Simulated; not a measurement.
# EPR of an interstitial Na atom in MgSe, from first principles

Density-functional theory (PBE) gave the hyperfine couplings of this centre in MgSe (spin 1/2), and a spin Hamiltonian with them the powder spectrum at 9.3 GHz, with a chosen line width of 1 mT. Nothing here is fitted to an experiment.

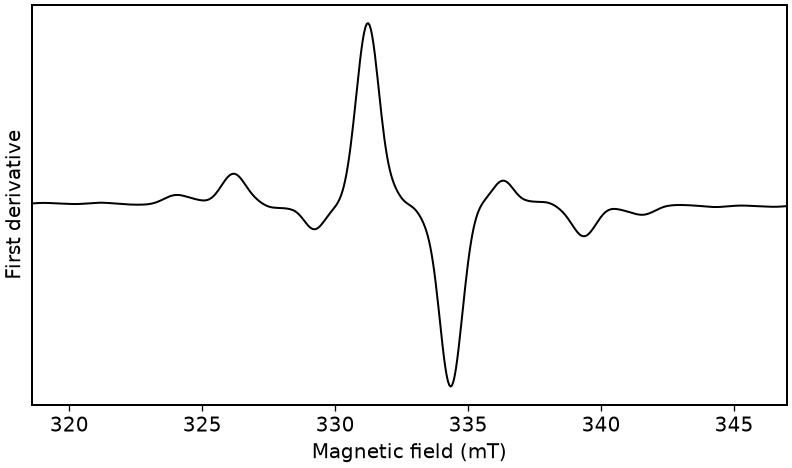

| nucleus | number | distance from the Na atom (Å) | abundance (%) | A_iso (MHz) | principal values (MHz) |
| --- | --- | --- | --- | --- | --- |
| ⁷⁷Se | 4 | 2.49 | 7.63 | 283.6 | 283.4, 283.5, 283.8 |
| ²⁵Mg | 3 | 2.67 | 10 | −81.1 | −81.9, −80.7, −80.7 |
| ²⁵Mg | 1 | 2.67 | 10 | −73.4 | −74.2, −73.0, −73.0 |
| ²³Na | 1 | 0.00 | 100 | 21.9 | 21.6, 22.0, 22.0 |

The strongest coupling in the table to an abundant isotope is that of the ²³Na nucleus: 21.9 MHz or 0.784 mT. By itself it splits the signal into 4 lines. The line width of 1 mT is larger than such a step. Without any nuclei the signal would lie at 332.8 mT (g = 1.9967). The g shifts come from orbital moments inside spheres around the atoms. The cell has 17 atoms, which puts neighbouring centres 7.7 Å apart. That is far more crowded than in a dilute crystal. Atoms that lie as near to a neighbouring centre as to this one are left out.

Values given without a source come from calculations.

Wall times in the study that this comes from, which may hold more runs than are used here (NaMg8Se8, 17 atoms, k-mesh 2×2×2), on shared hosts:

| program | run | level | cutoff | hardware | wall time |
| --- | --- | --- | --- | --- | --- |
| unnamed code | relaxation of atoms | PBE, spin-polarised | 420 eV | 4 threads of Arm Neoverse V2 | 19 s |
| unnamed code | SCF | PBE, spin-polarised | 420 eV | 4 threads of Arm Neoverse V2 | 9.5 s |
